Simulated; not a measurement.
# SnPb5O6: what a guessed cell relaxes into, part 2 of 3

Where does this trial cell of SnPb5O6 go when cell and atoms are let free?

DFT PBE, scalar-relativistic, plane waves, PAW. The steps go on from the part before.

**4. Relaxation on the finer mesh**

The end of the coarse run is made exact in the group found at a tolerance of 0.06 Å and reduced to its primitive cell.

input.yaml

```yaml
crystal:
  lattice:
    - [4.0238172444, 0.0, 0.0]
    - [0.0, 4.0238172444, 0.0]
    - [0.0, 0.0, 16.381552337]
  atoms:
    - { symbol: Sn, position: [0.5, 0.5, 0.5941568147] }
    - { symbol: Pb, position: [0.0, 0.0, 0.0729942668] }
    - { symbol: Pb, position: [0.0, 0.0, 0.4121309893] }
    - { symbol: Pb, position: [0.0, 0.0, 0.7350211807] }
    - { symbol: Pb, position: [0.5, 0.5, 0.2655080072] }
    - { symbol: Pb, position: [0.5, 0.5, 0.9263309824] }
    - { symbol: O, position: [0.5, 0.0, 0.998722257] }
    - { symbol: O, position: [0.5, 0.0, 0.337873142] }
    - { symbol: O, position: [0.5, 0.0, 0.6603334804] }
    - { symbol: O, position: [0.0, 0.5, 0.998722257] }
    - { symbol: O, position: [0.0, 0.5, 0.337873142] }
    - { symbol: O, position: [0.0, 0.5, 0.6603334804] }
basis:
  ecutwfc: 420
kpoints:
  mp_grid: { grid: [8, 8, 2] }
hamiltonian:
  xc: pbe
scf:
  occupations: { method: gaussian, width: 0.02 }
output:
  forces: true
  stress: true
  eigenvalues: true
relax:
  adjacent_minimum: "off"
  f_tol: 0.01
  max_steps: 80
  cell: { stress_tol: 0.05 }
```

Started as:

```
$ dft run input.yaml --threads 1 --pin off --max-ram 2560MiB --backend cpu --events-out ev --progress --plain --runs-dir out
```

Output:

```text
Warning: RAYON_NUM_THREADS=1 ignored (pool sized by the plan → 1); use --threads N
[... 10 set-up lines as earlier in the session ...]
Crystal: 12 atoms, lattice volume = 265.235 Å³
Basis set: ecut = 420 eV, 5207 PW (Γ), exchange–correlation on 54×54×240 points (8 copies of the dense FFT grid, shifted against one another)
Bands: 72, of which v1, the nominal top of the filled ones, is band 60 counted from 1 (59 counted from 0)
[... 1 set-up line as earlier in the session ...]
Space group: P4mm (ITA 99), of the structure as read, at distance tolerance 6.4e-5 Å
k-points: 30 of 128
[... 10 set-up lines as earlier in the session ...]
SCF iter   1: F=—  HF=-68959.523204 eV  |F-HF|=—  |Δ(HF+E_count)|=         —  Δρ=2.28e-3  dr2=4.98e-2  ethr=1.77e-3  ⟨swp⟩=6.9  Hψ=9631  notcnv=0  defer=1
preconditioner: auto → Resta (q_TF=auto, 2.390 Å⁻¹)  ε∞=3.6  [insulator: Δε(μ)=1.565 eV  Ē_g=15.498 eV  σ=0.020 eV  W_gap=1.00  n_scr=68 (ndim 8)  ℏωp=25.0 eV  f_vac=0.102  D(μ)=0.00/eV (n_scr^D=0)  ε∞_Penn≈3.6]
SCF iter   2: F=—  HF=-68959.516544 eV  |F-HF|=—  |Δ(HF+E_count)|=   6.66e-3  Δρ=1.74e-3  dr2=7.28e-3  ethr=4.15e-5  ⟨swp⟩=2.7  Hψ=3156  notcnv=0  defer=174
SCF iter   3: F=—  HF=-68959.516022 eV  |F-HF|=—  |Δ(HF+E_count)|=   5.23e-4  Δρ=8.33e-4  dr2=2.77e-3  ethr=6.07e-6  ⟨swp⟩=2.0  Hψ=3719  notcnv=0  defer=174
SCF iter   4: F=—  HF=-68959.515904 eV  |F-HF|=—  |Δ(HF+E_count)|=   1.18e-4  Δρ=3.07e-4  dr2=2.96e-4  ethr=2.31e-6  ⟨swp⟩=2.0  Hψ=2642  notcnv=0  defer=174
SCF iter   5: F=—  HF=-68959.515973 eV  |F-HF|=—  |Δ(HF+E_count)|=   6.95e-5  Δρ=1.02e-4  dr2=3.44e-5  ethr=2.47e-7  ⟨swp⟩=2.0  Hψ=2684  notcnv=0  defer=174
SCF iter   6: F=—  HF=-68959.516209 eV  |F-HF|=—  |Δ(HF+E_count)|=   2.36e-4  Δρ=8.60e-5  dr2=2.13e-5  ethr=2.87e-8  ⟨swp⟩=2.2  Hψ=3644  notcnv=0  defer=174
SCF iter   7: F=—  HF=-68959.516211 eV  |F-HF|=—  |Δ(HF+E_count)|=   1.64e-6  Δρ=2.22e-5  dr2=1.36e-6  ethr=1.78e-8  ⟨swp⟩=2.0  Hψ=3593  notcnv=0  defer=174
SCF iter   8: F=—  HF=-68959.516212 eV  |F-HF|=—  |Δ(HF+E_count)|=   1.38e-6  Δρ=9.78e-6  dr2=3.29e-7  ethr=1.14e-9  ⟨swp⟩=2.0  Hψ=2789  notcnv=0  defer=174
SCF iter   9: F=-68959.516212 eV  HF=-68959.516212 eV  |F-HF|=1.64e-8  |Δ(HF+E_count)|=   1.44e-7  Δρ=5.70e-6  dr2=9.30e-8  ethr=8.33e-11  ⟨swp⟩=12.1  Hψ=10504  notcnv=0
SCF 1 converged in 9 iterations: F = -68959.516212 eV  dr2 = 9.30e-8
relax step   1: F+E_penalty+E_count = -68959.51621210 eV  Δ(F+E_penalty+E_count) = +0.000e0 eV  max|allowed force component| = 2.058e-2 eV/Å  Δτ_max = 0.0000 Å  P = +0.043 GPa  Ω = 265.235 Å³  (9 SCF iters, dr2 threshold 1.00e-7 eV, accepted)
Crystal: 12 atoms, lattice volume = 265.846 Å³
Initial density: handed on by an earlier stage of this run
Initial wavefunctions: those handed on with the density
iter 1 solved again at ethr=5.27e-7 eV; its pass at ethr=3.10e-3 eV (dr2=6.32e-4 eV) is discarded
SCF iter   1: F=—  HF=-68959.515423 eV  |F-HF|=—  |Δ(HF+E_count)|=         —  Δρ=5.45e-4  dr2=5.75e-4  ethr=5.27e-7  ⟨swp⟩=3.9  Hψ=10301  notcnv=0  defer=4
preconditioner: auto → Resta (q_TF=auto, 2.390 Å⁻¹)  ε∞=3.6  [insulator: Δε(μ)=1.464 eV  Ē_g=15.492 eV  σ=0.020 eV  W_gap=1.00  n_scr=68 (ndim 8)  ℏωp=24.9 eV  f_vac=0.102  D(μ)=0.00/eV (n_scr^D=0)  ε∞_Penn≈3.6]
SCF iter   2: F=—  HF=-68959.515344 eV  |F-HF|=—  |Δ(HF+E_count)|=   7.84e-5  Δρ=2.86e-4  dr2=1.29e-4  ethr=4.79e-7  ⟨swp⟩=2.3  Hψ=3975  notcnv=0
SCF iter   3: F=—  HF=-68959.515361 eV  |F-HF|=—  |Δ(HF+E_count)|=   1.62e-5  Δρ=1.47e-4  dr2=5.34e-5  ethr=1.07e-7  ⟨swp⟩=2.1  Hψ=3853  notcnv=0
SCF iter   4: F=—  HF=-68959.515556 eV  |F-HF|=—  |Δ(HF+E_count)|=   1.96e-4  Δρ=4.80e-5  dr2=5.66e-6  ethr=4.45e-8  ⟨swp⟩=2.0  Hψ=3786  notcnv=0
SCF iter   5: F=—  HF=-68959.515558 eV  |F-HF|=—  |Δ(HF+E_count)|=   1.26e-6  Δρ=1.21e-5  dr2=4.27e-7  ethr=4.72e-9  ⟨swp⟩=2.0  Hψ=2765  notcnv=0
SCF iter   6: F=—  HF=-68959.515558 eV  |F-HF|=—  |Δ(HF+E_count)|=   3.24e-7  Δρ=8.48e-6  dr2=2.34e-7  ethr=3.55e-10  ⟨swp⟩=2.0  Hψ=3836  notcnv=0
SCF iter   7: F=-68959.515558 eV  HF=-68959.515558 eV  |F-HF|=1.27e-8  |Δ(HF+E_count)|=   1.21e-8  Δρ=2.81e-6  dr2=2.38e-8  ethr=4.48e-11  ⟨swp⟩=8.0  Hψ=10835  notcnv=0
SCF 2 converged in 7 iterations: F = -68959.515558 eV  dr2 = 2.38e-8
relax step   2: F+E_penalty+E_count = -68959.51555810 eV  Δ(F+E_penalty+E_count) = +6.540e-4 eV  max|allowed force component| = 3.444e-2 eV/Å  Δτ_max = 0.0087 Å  P = -0.037 GPa  Ω = 265.846 Å³  energy of the carried Pulay correction = -1.096e-3 eV  (7 SCF iters, dr2 threshold 5.37e-8 eV, accepted)
Crystal: 12 atoms, lattice volume = 266.868 Å³
Basis set: ecut = 420 eV, 5231 PW (Γ), exchange–correlation on 54×54×240 points (8 copies of the dense FFT grid, shifted against one another)
iter 1 solved again at ethr=3.38e-7 eV; its pass at ethr=3.10e-3 eV (dr2=4.05e-4 eV) is discarded
SCF iter   1: F=—  HF=-68959.513872 eV  |F-HF|=—  |Δ(HF+E_count)|=         —  Δρ=3.74e-4  dr2=4.84e-4  ethr=3.38e-7  ⟨swp⟩=4.1  Hψ=10435  notcnv=0  defer=2
preconditioner: auto → Resta (q_TF=auto, 2.388 Å⁻¹)  ε∞=3.6  [insulator: Δε(μ)=1.487 eV  Ē_g=15.494 eV  σ=0.020 eV  W_gap=1.00  n_scr=68 (ndim 8)  ℏωp=24.9 eV  f_vac=0.106  D(μ)=0.00/eV (n_scr^D=0)  ε∞_Penn≈3.6]
SCF iter   2: F=—  HF=-68959.513784 eV  |F-HF|=—  |Δ(HF+E_count)|=   8.72e-5  Δρ=1.74e-4  dr2=6.76e-5  ethr=3.38e-7  ⟨swp⟩=2.1  Hψ=3961  notcnv=0
SCF iter   3: F=—  HF=-68959.513980 eV  |F-HF|=—  |Δ(HF+E_count)|=   1.96e-4  Δρ=1.07e-4  dr2=2.41e-5  ethr=5.63e-8  ⟨swp⟩=2.1  Hψ=3909  notcnv=0
SCF iter   4: F=—  HF=-68959.513980 eV  |F-HF|=—  |Δ(HF+E_count)|=   6.39e-7  Δρ=3.66e-5  dr2=3.73e-6  ethr=2.01e-8  ⟨swp⟩=2.0  Hψ=3776  notcnv=0
SCF iter   5: F=—  HF=-68959.513980 eV  |F-HF|=—  |Δ(HF+E_count)|=   6.64e-7  Δρ=9.69e-6  dr2=2.85e-7  ethr=3.11e-9  ⟨swp⟩=2.0  Hψ=2738  notcnv=0
SCF iter   6: F=—  HF=-68959.513980 eV  |F-HF|=—  |Δ(HF+E_count)|=   1.95e-7  Δρ=7.04e-6  dr2=1.53e-7  ethr=6.18e-11  ⟨swp⟩=10.6  Hψ=10970  notcnv=0
SCF iter   7: F=-68959.513980 eV  HF=-68959.513980 eV  |F-HF|=1.15e-8  |Δ(HF+E_count)|=   1.20e-8  Δρ=1.84e-6  dr2=1.02e-8  ethr=6.18e-11  ⟨swp⟩=3.5  Hψ=7433  notcnv=0
SCF 3 converged in 7 iterations: F = -68959.513980 eV  dr2 = 1.02e-8
relax step   3: F+E_penalty+E_count = -68959.51398046 eV  Δ(F+E_penalty+E_count) = +1.578e-3 eV  max|allowed force component| = 1.464e-2 eV/Å  Δτ_max = 0.0059 Å  P = -0.012 GPa  Ω = 266.868 Å³  energy of the carried Pulay correction = -2.923e-3 eV  (7 SCF iters, dr2 threshold 7.41e-8 eV, accepted)
Crystal: 12 atoms, lattice volume = 266.769 Å³
iter 1 solved again at ethr=1.43e-8 eV; its pass at ethr=3.10e-3 eV (dr2=1.71e-5 eV) is discarded
SCF iter   1: F=—  HF=-68959.513976 eV  |F-HF|=—  |Δ(HF+E_count)|=         —  Δρ=7.39e-5  dr2=1.74e-5  ethr=1.43e-8  ⟨swp⟩=3.0  Hψ=9177  notcnv=0
preconditioner: auto → Resta (q_TF=auto, 2.388 Å⁻¹)  ε∞=3.6  [insulator: Δε(μ)=1.486 eV  Ē_g=15.490 eV  σ=0.020 eV  W_gap=1.00  n_scr=68 (ndim 8)  ℏωp=24.9 eV  f_vac=0.105  D(μ)=0.00/eV (n_scr^D=0)  ε∞_Penn≈3.6]
SCF iter   2: F=—  HF=-68959.513987 eV  |F-HF|=—  |Δ(HF+E_count)|=   1.15e-5  Δρ=2.92e-5  dr2=2.08e-6  ethr=1.43e-8  ⟨swp⟩=2.0  Hψ=3945  notcnv=0
SCF iter   3: F=—  HF=-68959.514175 eV  |F-HF|=—  |Δ(HF+E_count)|=   1.88e-4  Δρ=1.83e-5  dr2=7.74e-7  ethr=1.73e-9  ⟨swp⟩=2.0  Hψ=3946  notcnv=0
SCF iter   4: F=—  HF=-68959.514175 eV  |F-HF|=—  |Δ(HF+E_count)|=   9.32e-8  Δρ=5.67e-6  dr2=1.01e-7  ethr=6.45e-10  ⟨swp⟩=2.0  Hψ=3784  notcnv=0
SCF iter   5: F=-68959.514175 eV  HF=-68959.514175 eV  |F-HF|=2.84e-9  |Δ(HF+E_count)|=   1.19e-8  Δρ=1.79e-6  dr2=1.09e-8  ethr=1.12e-11  ⟨swp⟩=8.2  Hψ=12018  notcnv=0
SCF 4 converged in 5 iterations: F = -68959.514175 eV  dr2 = 1.09e-8
relax step   4: F+E_penalty+E_count = -68959.51417482 eV  Δ(F+E_penalty+E_count) = -1.944e-4 eV  max|allowed force component| = 3.129e-3 eV/Å  Δτ_max = 0.0017 Å  P = -0.003 GPa  Ω = 266.769 Å³  energy of the carried Pulay correction = -2.747e-3 eV  (5 SCF iters, dr2 threshold 1.34e-8 eV, accepted)
Initial wavefunctions: pseudopotential atomic-orbital guess (no wavefunctions were taken with the density)
iter 1 solved again at ethr=1.01e-7 eV; its pass at ethr=3.10e-3 eV (dr2=1.21e-4 eV) is discarded
SCF iter   1: F=—  HF=-68959.516860 eV  |F-HF|=—  |Δ(HF+E_count)|=         —  Δρ=5.99e-5  dr2=9.51e-7  ethr=1.01e-7  ⟨swp⟩=4.0  Hψ=16728  notcnv=0
preconditioner: auto → Resta (q_TF=auto, 2.388 Å⁻¹)  ε∞=3.6  [insulator: Δε(μ)=1.486 eV  Ē_g=15.491 eV  σ=0.020 eV  W_gap=1.00  n_scr=68 (ndim 8)  ℏωp=24.9 eV  f_vac=0.105  D(μ)=0.00/eV (n_scr^D=0)  ε∞_Penn≈3.6]
SCF iter   2: F=—  HF=-68959.517164 eV  |F-HF|=—  |Δ(HF+E_count)|=   3.05e-4  Δρ=3.00e-5  dr2=3.53e-7  ethr=7.92e-10  ⟨swp⟩=2.0  Hψ=3830  notcnv=0
SCF iter   3: F=—  HF=-68959.517194 eV  |F-HF|=—  |Δ(HF+E_count)|=   2.92e-5  Δρ=1.36e-5  dr2=6.69e-8  ethr=2.94e-10  ⟨swp⟩=2.0  Hψ=2756  notcnv=0
SCF iter   4: F=—  HF=-68959.517200 eV  |F-HF|=—  |Δ(HF+E_count)|=   6.49e-6  Δρ=8.64e-7  dr2=1.15e-9  ethr=5.58e-11  ⟨swp⟩=2.0  Hψ=3810  notcnv=0
SCF iter   5: F=—  HF=-68959.517200 eV  |F-HF|=—  |Δ(HF+E_count)|=   1.38e-9  Δρ=5.65e-7  dr2=8.74e-10  ethr=1.00e-12  ⟨swp⟩=2.0  Hψ=3796  notcnv=0
SCF iter   6: F=-68959.517200 eV  HF=-68959.517200 eV  |F-HF|=8.73e-11  |Δ(HF+E_count)|=  5.82e-11  Δρ=1.44e-7  dr2=6.87e-11  ethr=1.00e-12  ⟨swp⟩=4.3  Hψ=8968  notcnv=0
SCF 5 converged in 6 iterations: F = -68959.517200 eV  dr2 = 6.87e-11
relax step   5: F+E_penalty+E_count = -68959.51720017 eV  Δ(F+E_penalty+E_count) = -3.025e-3 eV  max|allowed force component| = 3.308e-3 eV/Å  Δτ_max = 0.0000 Å  P = +0.016 GPa  Ω = 266.769 Å³  stress off target by 4.34e-2 GPa  SCF on the basis re-selected at this cell (its energy is not comparable with the rows above)  (6 SCF iters)
basis re-selected at this cell: Δ(F+E_penalty+E_count) = -3.025e-3 eV, ΔP = +0.019 GPa vs the last step (what re-selecting the basis moved, of the pressure what is left beyond the Pulay correction that the steps carried, after the strain that the cell walked since its last selection, with what the two solves' SCF thresholds leave and, on support functions, any second-order correction that the steps lacked; it is no measure of the basis error at this ecutwfc). This SCF's stress stands 4.34e-2 GPa from its target on what of the cell is left free (relax.cell.stress_tol is 5.00e-2 GPa) and its largest allowed force component is 3.31e-3 eV/Å (relax.f_tol is 1.00e-2 eV/Å): within both
SCF converged after 6 iterations
Free energy (F): -68959.517200 eV
Harris-Foulkes:  -68959.517200 eV  (|F-HF|=8.73e-11)
Internal energy: -68959.517200 eV  (E = F + TS)
E sigma→0 (E₀):  -68959.517200 eV
Fermi energy:    7.827626 eV
--- Per-component energies (eV) ---
  E_band       = -533.794541
  E_kinetic    = 2673.537194
  E_local      = -10560.373022  (includes V_loc(G=0)·N_el)
  E_nonlocal   = 2010.706887
  E_hartree    = 4452.978193
  E_xc         = -1925.691565
  E_vxc        = -1318.389667  (∫ρ·V_xc dr)
  E_paw        = -57114.404499  (= ΣΔE_a)
  E_vpaw       = -2245.246659  (= ΣTr[D̂ρ^β])
  E_aug_tail   = 0.014503  (compensation charges beyond the density's cutoff)
  E_ewald      = -8496.284891
  E_smearing   = -0.000000  (= −TS)
  E_closure    = -0.000000  (closes the sum)
  Σ components = -68959.517200   (vs F -68959.517200, Δ=0.00e0)
--- Forces (eV/Å), atoms counted from 1 ---
  atom   1  Sn    -0.00000000    -0.00000000     0.00182360
  atom   2  Pb     0.00000000     0.00000000    -0.00069803
  atom   3  Pb     0.00000000     0.00000000    -0.00127379
  atom   4  Pb     0.00000000     0.00000000    -0.00330758
  atom   5  Pb     0.00000000     0.00000000    -0.00265287
  atom   6  Pb     0.00000000     0.00000000    -0.00188907
  atom   7  O     -0.00000000     0.00000000     0.00135239
  atom   8  O     -0.00000000     0.00000000     0.00197347
  atom   9  O     -0.00000000     0.00000000     0.00067473
  atom  10  O      0.00000000    -0.00000000     0.00135239
  atom  11  O      0.00000000    -0.00000000     0.00197347
  atom  12  O      0.00000000    -0.00000000     0.00067473
  max |Σ_I F_I| component: 3.44e-6 eV/Å
--- Stress (GPa, compression-positive) ---
        0.001550       0.000000      -0.000000
        0.000000       0.001550       0.000000
       -0.000000       0.000000       0.043440
  P = ⅓ Tr σ = 0.0155 GPa (0.155 kbar)
--- Band table (eV; the first three rows and the last of 30) ---
  k-point 0: bands = ["-13.8343", "-13.6352", "-13.6352", "-13.6337", "-13.6232", "-11.5021", "-11.1720", "-10.7855", "-10.7307", "-10.5248", "-10.3441", "-9.3114", "-9.3114", "-9.2768", "-9.2485", "-9.0481", "-9.0481", "-9.0139", "-8.9999", "-8.9339", "-8.8856", "-8.8856", "-8.8658", "-8.8492", "-8.6593", "-8.6593", "-8.6248", "-8.6108", "-8.5441", "-8.4983", "-8.4983", "-8.4796", "-8.4601", "-8.3971", "-7.5467", "-7.1582", "-1.0620", "-0.7591", "-0.2509", "0.9791", "1.8298", "2.3513", "2.3513", "2.4745", "2.9471", "2.9471", "3.3348", "3.3348", "4.8470", "4.9095", "4.9095", "5.3104", "5.3844", "5.3844", "5.6986", "5.7701", "5.7701", "6.2479", "6.3942", "7.0734", "8.6009", "8.9577", "9.0169", "11.2298", "11.3625", "11.3625", "11.5200", "11.5741", "11.7055", "11.7055", "12.7944", "12.7944"]
  k-point 1: bands = ["-13.8343", "-13.6352", "-13.6352", "-13.6337", "-13.6232", "-11.5021", "-11.1720", "-10.7855", "-10.7307", "-10.5248", "-10.3441", "-9.3114", "-9.3114", "-9.2768", "-9.2485", "-9.0481", "-9.0481", "-9.0139", "-8.9999", "-8.9339", "-8.8856", "-8.8856", "-8.8658", "-8.8492", "-8.6593", "-8.6593", "-8.6248", "-8.6108", "-8.5441", "-8.4983", "-8.4983", "-8.4796", "-8.4601", "-8.3971", "-7.5467", "-7.1582", "-1.1007", "-0.5717", "-0.4527", "1.2297", "1.5291", "2.3513", "2.3513", "2.5894", "2.9470", "2.9470", "3.3349", "3.3349", "4.8473", "4.9095", "4.9095", "5.3107", "5.3844", "5.3844", "5.6988", "5.7701", "5.7701", "6.0543", "6.6619", "6.9938", "8.6011", "8.9512", "9.0098", "11.1842", "11.2892", "11.2892", "11.5415", "11.6422", "12.0655", "12.0655", "12.1715", "12.1715"]
  k-point 2: bands = ["-13.8269", "-13.6548", "-13.6350", "-13.6245", "-13.6236", "-11.4474", "-11.1455", "-10.7590", "-10.7407", "-10.5419", "-10.3541", "-9.3106", "-9.2955", "-9.2674", "-9.2524", "-9.0466", "-9.0412", "-9.0031", "-8.9931", "-8.9465", "-8.8871", "-8.8794", "-8.8506", "-8.8201", "-8.6578", "-8.6524", "-8.6141", "-8.6038", "-8.5571", "-8.5008", "-8.4917", "-8.4615", "-8.4330", "-8.4260", "-7.5854", "-7.1970", "-1.0205", "-0.7262", "-0.2732", "0.9338", "1.6468", "2.1124", "2.4364", "2.4662", "2.9370", "3.0327", "3.3202", "3.4204", "4.6240", "4.8010", "4.9464", "5.0667", "5.2823", "5.3981", "5.4401", "5.6680", "5.7720", "6.3777", "6.4163", "7.0847", "8.9534", "9.2969", "9.4188", "10.3657", "10.6262", "11.4954", "11.4971", "11.8399", "11.9694", "12.2739", "12.4012", "12.4620"]
  k-point 29: bands = ["-13.7489", "-13.7489", "-13.6431", "-13.6285", "-13.6000", "-10.8773", "-10.8773", "-10.8135", "-10.8135", "-10.4907", "-10.4907", "-9.3122", "-9.2491", "-9.2359", "-8.9943", "-8.9604", "-8.9337", "-8.8905", "-8.8795", "-8.8795", "-8.8670", "-8.8477", "-8.7574", "-8.7574", "-8.6048", "-8.5706", "-8.5439", "-8.5009", "-8.4898", "-8.4898", "-8.4789", "-8.4624", "-8.0791", "-8.0791", "-7.6916", "-7.6916", "-1.4068", "-1.1329", "-1.0085", "-0.7447", "-0.6217", "-0.6215", "3.1669", "3.1669", "3.4963", "3.4963", "3.8870", "3.8870", "4.6195", "5.0305", "5.0796", "5.4020", "5.4387", "5.4507", "5.6391", "5.8550", "5.9795", "6.0105", "6.3667", "6.3950", "8.7269", "8.7269", "9.0449", "9.0449", "10.5700", "10.5700", "10.9740", "10.9740", "11.9763", "12.0177", "12.3604", "12.4797"]
--- Relaxed structure (4 steps of the walk, 4 accepted, 1 SCFs on fresh bases) ---
  F+E_penalty+E_count = -68959.51720017 eV   max|allowed force component| = 3.308e-3 eV/Å   (the final SCF, on the basis selected at the relaxed cell)
  cell:  # Å, volume = 266.7690 Å³
    - [4.020807504143188, 0.0, -7.734440954586551e-33]
    - [0.0, 4.020807504143188, 0.0]
    - [-3.148804769185998e-32, 0.0, 16.50094547933689]
  atoms:
    - { symbol: Sn, position: [0.49999999999999994, 0.49999999999999994, 0.5940808774193832] }
    - { symbol: Pb, position: [-9.722223853434242e-34, 0.0, 0.072547449956979] }
    - { symbol: Pb, position: [-1.044017269184169e-33, 0.0, 0.41225483395910273] }
    - { symbol: Pb, position: [-9.482907573965077e-34, 0.0, 0.7341968620909451] }
    - { symbol: Pb, position: [0.49999999999999994, 0.49999999999999994, 0.26639578719342977] }
    - { symbol: Pb, position: [0.49999999999999994, 0.49999999999999994, 0.9266460601034942] }
    - { symbol: O, position: [0.49999999999999994, 0.0, 0.9986672672326221] }
    - { symbol: O, position: [0.49999999999999994, 0.0, 0.33836130849559126] }
    - { symbol: O, position: [0.49999999999999994, 0.0, 0.6599104888601198] }
    - { symbol: O, position: [-2.8867526210966298e-33, 0.49999999999999994, 0.9986672672326221] }
    - { symbol: O, position: [-4.490171693539937e-33, 0.49999999999999994, 0.33836130849559126] }
    - { symbol: O, position: [-4.3944451817522756e-33, 0.49999999999999994, 0.6599104888601198] }
```

Run time: 9.6 min. Hardware: 1 thread of Intel Xeon at 2.50GHz (Skylake/Cascade Lake), shared host; peak memory 0.74 GiB.

The steps of the relaxation:

```csv
step,E - E(step 1) (eV/cell),largest force component (eV/Å),pressure (GPa),volume (Å³)
1,0.0000,0.0206,0.04,265.24
2,0.0007,0.0344,-0.04,265.85
3,0.0022,0.0146,-0.01,266.87
4,0.0020,0.0031,0.00,266.77
5,-0.0010,0.0033,0.02,266.77
```

Step 1 is the start. Step 5 repeats the geometry before it on a plane-wave basis chosen anew for that cell, so its energy need not be comparable with the rows above.

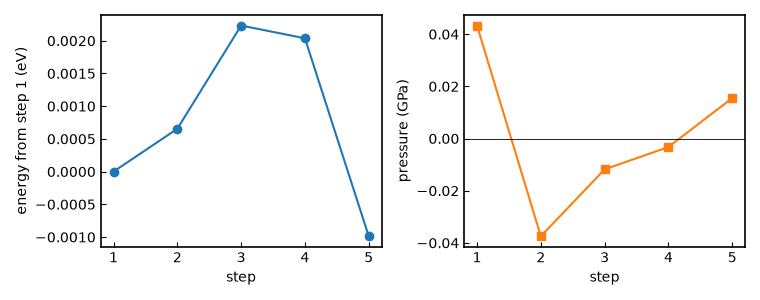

Energy and pressure along the relaxation.

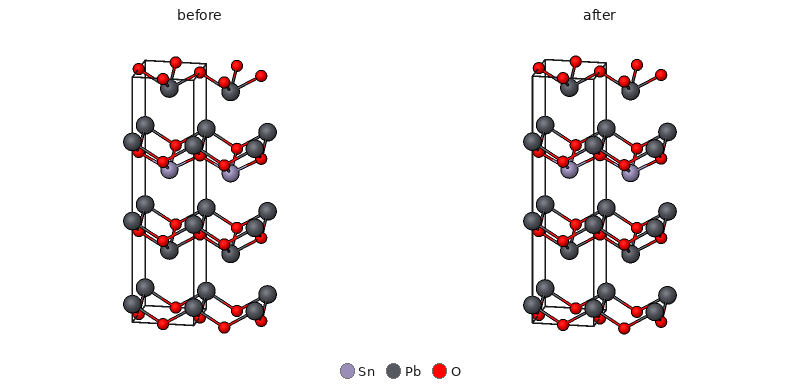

Before and after, at one scale.

|  | before | after | change |
| --- | --- | --- | --- |
| a (Å) | 4.024 | 4.021 | -0.1 % |
| b (Å) | 4.024 | 4.021 | -0.1 % |
| c (Å) | 16.382 | 16.501 | +0.7 % |
| volume (Å³/atom) | 22.10 | 22.23 | +0.6 % |
| shortest distance (Å) | 2.285 | 2.285 | 0.0 % |
| space group (0.01 Å) | P4mm | P4mm | same |

The run keeps the 8 symmetry operations of the start, so it could not have lowered the symmetry.

(Continued in part 3 of 3.)
